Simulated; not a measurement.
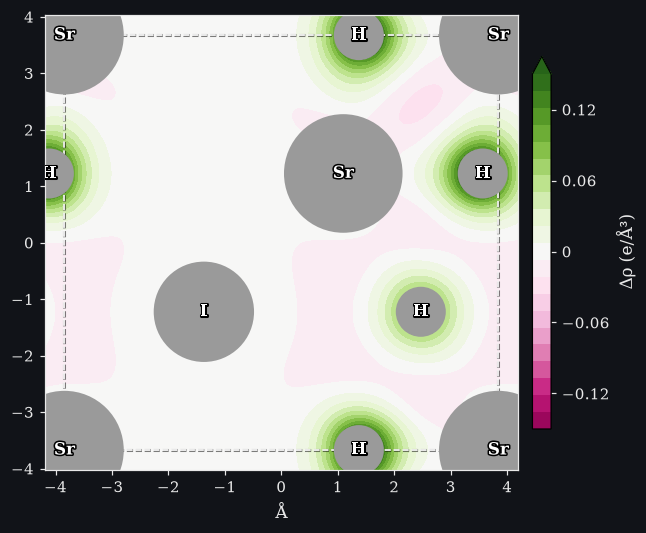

Sr2H3I. Density of the crystal less the densities of its H sublattice and of the rest (Sr and I), each computed alone with the atoms in place (the rest with spin, the H sublattice with): a map on the (110) plane of the conventional cell, with grey discs over the atomic cores. Cores are masked to 1.0 Å (Sr), 0.4 Å (H) and 0.9 Å (I).

Space group P-3m1. The cell comes from a database of computed structures, not from a measurement.

All numbers below come from DFT PBE, scalar-relativistic, plane waves, PAW.

In a PAW calculation such maps are meaningful between the atoms, not at the nuclei.

Input file:

```
crystal:
  lattice:
    - [4.2427287671, 0.0, 0.0]
    - [-2.1213643835, 3.6743108937, 0.0]
    - [0.0, 0.0, 7.68274743]
  atoms:
    - { symbol: Sr, position: [0.66666667, 0.33333333, 0.67865529] }
    - { symbol: Sr, position: [0.33333333, 0.66666667, 0.32134471] }
    - { symbol: H, position: [0.0, 0.0, 0.5] }
    - { symbol: H, position: [0.66666667, 0.33333333, 0.3572515] }
    - { symbol: H, position: [0.33333333, 0.66666667, 0.6427485] }
    - { symbol: I, position: [0.0, 0.0, 0.0] }
basis:
  ecutwfc: 420
  fft_grid_basis: typed
kpoints:
  mp_grid: { grid: [9, 9, 4] }
hamiltonian:
  xc: pbe
  pseudopotentials: { kind: paw }
scf:
  occupations: { method: gaussian, width: 0.05 }
output:
  forces: true
  stress: true
  eigenvalues: true
  bader: true
  write_density: true
  volumetric_format: npy
  elf: true
```

Launched as:

```sh
dft run input.yaml --threads 2 --pin off --max-ram 4096MiB --backend cpu --events-out ev --progress --plain --runs-dir out
```

The picture shows the conventional cell (a = 4.24 Å, b = 4.24 Å, c = 7.68 Å, α = 90.00°, β = 90.00°, γ = 120.00°).

**Which way does charge flow, and where does it go?**

Over the whole cell, outside the masked cores, the largest gain lies at the edge of the masked core of H, and the largest loss, 0.03 e/Å³, lies 1.7 Å from a hydrogen nucleus and 1.8 Å from a strontium one.
About 0.2 e is rearranged for each H atom.
By Bader's partition H carries −0.71 e, so it takes electrons from the rest.

**What is E(crystal) − E(H sublattice) − E(rest) for each H atom?**

E(crystal) − E(H sublattice) − E(rest) is −3.4 eV for each H atom (negative: bound). The references are the frozen sublattices, not the elements, so this isn't a formation energy.

Run times: 28 s (whole crystal), 62 s (the rest) and 41 s (sublattice H), on 2 threads of Arm Neoverse N1 (shared host).
